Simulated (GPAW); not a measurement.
# The (110) face of bcc K (4-atom slab): surface electronic structure

Wanted: the bands by layer, the work function or ionisation potential, and valence spectra of the (110) face of bcc K (4-atom slab).

Program: GPAW 26.7.0. Level of theory: DFT, PBEsol, PAW datasets of GPAW, plane waves, scalar-relativistic. Results are calculated unless marked as measured.

### 1. Starting point

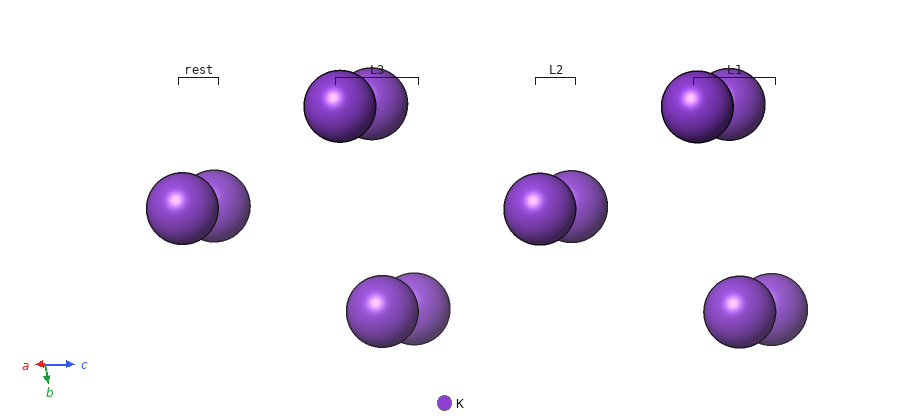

Start, viewed from the side, with the c axis across the page; potassium purple. Some periodic images of atoms are drawn too.

The cell holds 4 atoms: 4 K. Its edges and angles: a = 4.525 Å, b = 7.389 Å, c = 24.084 Å, α = 90.0°, β = 90.0°, γ = 144.7°. It derives from K. How the cell was made: stoichiometric; both faces alike. Regions: L1, 1 atom (1 K); L2, 1 atom (1 K); L3, 1 atom (1 K); rest, 1 atom (1 K). Vacuum lies along c.

As a file:

```cif
data_structure
_symmetry_space_group_name_H-M 'P 1'
_symmetry_Int_Tables_number 1
_cell_length_a 4.5250
_cell_length_b 7.3893
_cell_length_c 24.0839
_cell_angle_alpha 90.000
_cell_angle_beta 90.000
_cell_angle_gamma 144.736
_cell_volume 464.93
loop_
_atom_site_label
_atom_site_type_symbol
_atom_site_fract_x
_atom_site_fract_y
_atom_site_fract_z
_atom_site_occupancy
K1 K 0.00000 0.00000 0.73011 1
K2 K 0.00000 0.50000 0.57670 1
K3 K 0.00000 0.00000 0.42330 1
K4 K 0.00000 0.50000 0.26989 1
```

### 2. Relaxation

The cut or typed positions aren't at rest, and spectra shift with geometry, so the relaxation comes first. 2 atoms are held to stand for the bulk.

Contents of run.py:

```python
import json
import numpy as np
from ase import Atoms
from ase.parallel import paropen
from gpaw import GPAW, PW, FermiDirac, Mixer, MixerDif, setup_paths
from ase.constraints import FixAtoms
from ase.optimize import BFGS

setup_paths.insert(0, '.')
atoms = Atoms(['K', 'K', 'K', 'K'],
              cell=[[4.524983, 0.0, 0.0], [-6.03331, 4.266195, 0.0], [0.0, 0.0, 24.083899]],
              scaled_positions=[[1.0, 1.0, 0.73011], [1.0, 0.5, 0.576703], [1.0, 1.0, 0.423297], [1.0, 0.5, 0.26989]],
              pbc=(True, True, True))
params = dict(mode=PW(420),
              xc='PBEsol',
              kpts={'size': (12, 12, 1), 'gamma': True},
              occupations=FermiDirac(0.05),
              nbands=-8,
              maxiter=200,
              txt='gs.txt',
              mixer=Mixer(0.05, 8, 80))
atoms.set_constraint(FixAtoms([1, 2]))
atoms.calc = calc = GPAW(**params)
opt = BFGS(atoms, trajectory='relax.traj', logfile='relax.log')
done = opt.run(fmax=0.03, steps=45)
atoms.get_potential_energy()
ef = calc.get_fermi_level()
nk, ns = len(calc.get_ibz_k_points()), calc.get_number_of_spins()
out = dict(free=atoms.get_potential_energy(force_consistent=True), ef=ef, nel=calc.get_number_of_electrons(), cell=atoms.cell[:], frac=atoms.get_scaled_positions(wrap=False),
           eig=[[calc.get_eigenvalues(k, s) for k in range(nk)] for s in range(ns)], forces=atoms.get_forces(apply_constraint=False), done=bool(done))
out['v'] = calc.get_electrostatic_potential().mean(axis=(0, 1))
with paropen('out.json', 'w') as f:
    json.dump(out, f, default=lambda a: a.tolist())
```

Run with:

```
> gpaw-setup -f PBEsol K > setup.log
> OMP_NUM_THREADS=1 mpirun -n 4 gpaw python run.py > run.log
```

Numbers of over 12 decimals in the logs are rounded to 6 here.

Output:

```text
__  _  _
 | _ |_)|_||  |
 |__||  | ||/\| - 26.7.0

units:  Angstrom and eV
cores:  4
OpenMP: True

Versions:

Paths:

Git-hashes:

OMP_NUM_THREADS: 1

Environment variables:
  GPAW_CPUPY:          False
  GPAW_DEBUG:          False
  GPAW_MPI_BACKEND:    cgpaw
  GPAW_MPI_OPTIONS:    None
  GPAW_NO_C_EXTENSION: False
  GPAW_NO_GPU_MPI:     False
  GPAW_TRACE:          False
  GPAW_USE_GPUS:       False

Input parameters:
  mode=PW(ecut=420.0),
  kpts=MonkhorstPack(size=(12, 12, 1), gamma=True),
  maxiter=200,
  mixer=Pulay(name='pulay', nmaxold=8, beta=0.05, weight=80, sigma=0.015, g_ss=None),
  nbands=-8,
  occupations=Occupations(name='fermi-dirac', width=0.05, fixmagmom=False),
  xc=XC(name='PBEsol')

Diagonalizing LCAO Hamiltonian
Converting LCAO to pw mode

         K

              K

         K

              K

Atoms  # Å, Bohr magnetons
|   | symbol |         x |        y |         z |    initial magnetic moments |
|---|--------|-----------|----------|-----------|-----------------------------|
| 0 |      K | -1.508327 | 4.266195 | 17.583895 | ( 0.0000,  0.0000,  0.0000) |
| 1 |      K |  1.508328 | 2.133097 | 13.889257 | ( 0.0000,  0.0000,  0.0000) |
| 2 |      K | -1.508327 | 4.266195 | 10.194642 | ( 0.0000,  0.0000,  0.0000) |
| 3 |      K |  1.508328 | 2.133097 |  6.500004 | ( 0.0000,  0.0000,  0.0000) |

Unit cell  # Å
| periodic |         x |        y |         z |   lengths |     angles |
|----------|-----------|----------|-----------|-----------|------------|
|      yes |  4.524983 | 0.000000 |  0.000000 |  4.524983 |  90.000000 |
|      yes | -6.033310 | 4.266195 |  0.000000 |  7.389266 |  90.000000 |
|      yes |  0.000000 | 0.000000 | 24.083899 | 24.083899 | 144.735607 |

Number of symmetries: 2
Symmetry operations  # r_c * U_cc + t_c -> r_c
|   | kind |            matrix            |
|---|------|------------------------------|
| 0 |  E   |  1, 0, 0,  0, 1, 0,  0, 0, 1 |
| 1 |  C2  | -1, 0, 0,  0,-1, 0,  0, 0, 1 |

BZ-sampling:
  Number of BZ points: 144
  Number of IBZ points: 74

  Monkhorst-Pack size: [12, 12, 1]
  Monkhorst-Pack shift: [0.041667, 0.041667, 0.0]

K-points  # in reciprocal-cell coordinates
|     |                                coordinates |     weight |
|-----|--------------------------------------------|------------|
|   0 | ( -0.00000000,  -0.00000000,   0.00000000) | 0.00694444 |
|   1 | ( -0.00000000,   0.08333333,   0.00000000) | 0.01388889 |
|   2 | ( -0.00000000,   0.16666667,   0.00000000) | 0.01388889 |
|   3 | ( -0.00000000,   0.25000000,   0.00000000) | 0.01388889 |
|   4 | ( -0.00000000,   0.33333333,   0.00000000) | 0.01388889 |
|   5 | ( -0.00000000,   0.41666667,   0.00000000) | 0.01388889 |
|   6 | ( -0.00000000,   0.50000000,   0.00000000) | 0.00694444 |
|   7 | (  0.08333333,  -0.41666667,   0.00000000) | 0.01388889 |
|   8 | (  0.08333333,  -0.33333333,   0.00000000) | 0.01388889 |
|   9 | (  0.08333333,  -0.25000000,   0.00000000) | 0.01388889 |
| ... |                                            |            |
|  73 | (  0.50000000,   0.50000000,   0.00000000) | 0.00694444 |

Plane wave coefficients: 9139
Cutoff: 420.0 eV

Spin-components: 1 (collinear spins)
Bands:           26
Projectors:      20
Spin-degeneracy: 2
Datatype:        complex128

  Storage: CPU
  Wave functions: 280_780_864 bytes (70_195_216 per core)
  Projectors: 194_386_752 bytes (48_596_688 per core)

Parallelization:
  kpt:    4
  domain: 1
  band:   1

Density:
  Valence electrons: 36.0
  Components: 1
  Grid points: [ 24  35 120]
  Charge: 0.0  # |e|

Potential:
  Grid points: [ 24  35 120]

species:
  K:
    name:    Potassium
    Z:       19.0
    valence: 9
    core:    10
    charge:  0.0  # [|e|]
    compensation charges:
      type: gauss
      rc: 0.35  # [Å]
      lmax: 2
    cutoffs:
      filter: 1.91  # [Å]
      core: 1.27  # [Å]
    projectors
    | kind |    occ | energy [eV] | rcut [Å] |
    |------|--------|-------------|----------|
    |   3s |  2.000 |     -35.262 |    1.122 |
    |   4s |  1.000 |      -2.301 |    1.122 |
    |   3p |  6.000 |     -18.797 |    1.106 |
    |    p |        |       8.414 |    1.106 |
    |    d |        |       0.000 |    0.937 |

    Using partial waves for K as LCAO basis

Reference energy: -65441.702236  # eV

eigensolver:
  PPCG
  Converge bands: occupied
  niter=2

density mixing:
  Pulay-Mixer
  Linear mixing parameters: 0.05
  Old densities: 8
  Fourier metric: weight=80, sigma=0.015

occupation numbers:
  Fermi-Dirac:
    width: 0.0500  # eV

poisson solver:
  ecut: 3360.0  # eV

xc functional:
  name: PBEsol with 2 nearest neighbor stencil

Initialization done in: 5.729 s

convergence criteria:
- Maximum [total energy] change in last 3 cyles: 0.0005 eV / valence electron
- Maximum integral of absolute [dens]ity change: 0.0001 electrons / valence electron
- Maximum integral of absolute [eigenst]ate change: 4e-08 eV^2 / valence electron
maximum number of iterations: 200

SCF iterations
|iter     |     time |      energy | eigst |  dens |
|---------|----------|-------------|-------|-------|
|iter:   1|       0s |   -5.748805 | -0.16 |       |
|iter:   2|      23s |   -5.614047 | -1.91 | -1.23 |
|iter:   3|      45s |   -4.937491 | -1.40 | -1.28 |
|iter:   4|      68s |   -4.882825 | -2.92 | -1.56 |
|iter:   5|      91s |   -4.810800 | -2.22 | -1.62 |
|iter:   6|     113s |   -4.819211 | -3.99 | -1.71 |
|iter:   7|     136s |   -4.823737c| -3.12 | -1.91 |
|iter:   8|     159s |   -4.822270c| -4.60 | -2.40 |
|iter:   9|     182s |   -4.821517c| -3.95 | -2.57 |
|iter:  10|     205s |   -4.821475c| -5.50 | -3.14 |
|iter:  11|     228s |   -4.821486c| -6.90 | -3.23 |
|iter:  12|     251s |   -4.821515c| -6.05 | -3.35 |
|iter:  13|     273s |   -4.821515c| -7.58c| -4.07c|

Converged in 13 steps
SCF loop duration: 294.588 s (22.661 s/step)
Energy contributions relative to reference atoms: (reference = -65441.702236)

Energy contributions:
  Kinetic:         -13.403046
  Coulomb:          15.592450
  Zero:             -2.603498
  External:          0.000000
  Xc:               -4.393835
  Entropy:          -0.027172
  Spinorbit:         0.000000
  ----------------------------
  Free energy:      -4.835100
  Extrapolated:     -4.821515

dipole moment: (-22.006628, -31.122063, -0.000029)  # |e|*Ang

Fermi level: -0.213
Eigenvalues  # (at kpt = [-0.000, -0.000, 0.000])
| band index |      eig [eV] | occ [0-2] |
|------------|---------------|-----------|
|          0 |       -32.381 |     2.000 |
|        ... |               |           |
|         12 |       -15.710 |     2.000 |
|         13 |       -15.704 |     2.000 |
|         14 |       -15.697 |     2.000 |
|         15 |       -15.696 |     2.000 |
|         16 |        -2.275 |     2.000 |
|         17 |        -1.901 |     2.000 |
|         18 |        -1.277 |     2.000 |
|         19 |        -0.487 |     1.992 |
|         20 |         0.417 |     0.000 |
|         21 |         1.090 |     0.000 |
|         22 |         1.635 |     0.000 |
|         23 |         2.627 |     0.000 |
|         24 |         2.718 |     0.000 |
|         25 |         3.015 |     0.000 |

No gap
No difference between direct/indirect transitions

Forces  # eV/Ang
|       x |       y |        z |
|---------|---------|----------|
| 0.00000 | 0.00000 | -0.01927 |  # K    0
| 0.00000 | 0.00000 |  0.01375 |  # K    1
| 0.00000 | 0.00000 | -0.01393 |  # K    2
| 0.00000 | 0.00000 |  0.02006 |  # K    3

Force computation time: 1.047  # s
```

It took 5.1 min on 4 MPI ranks of Arm Neoverse N1, shared host.

Hardly anything moved in the relaxation; the energy changed by under 0.2 meV an atom.

Numbers from this step:

| Quantity | Value |
| --- | --- |
| free energy | -4.835 eV |
| Fermi energy | -0.2133 eV |
| work function, upper face | 2.425 eV |
| work function, lower face | 2.425 eV |

[end of part 1 of 3]

[Logs are printed without paths, hosts, clocks, repeated set-up lines and the standing remarks that a program may print on its own settings, such as how far it seeks lower states.]

[Hosts, paths, dates, database ids (printed as entryN), source tags and the programs' standing remarks are cut or masked in the printed files.]

[Maps of the electrostatic potential energy from the unnamed code leave out the sawtooth potential of an applied field or a dipole correction, so their vacuum need not be flat; work functions include it.]
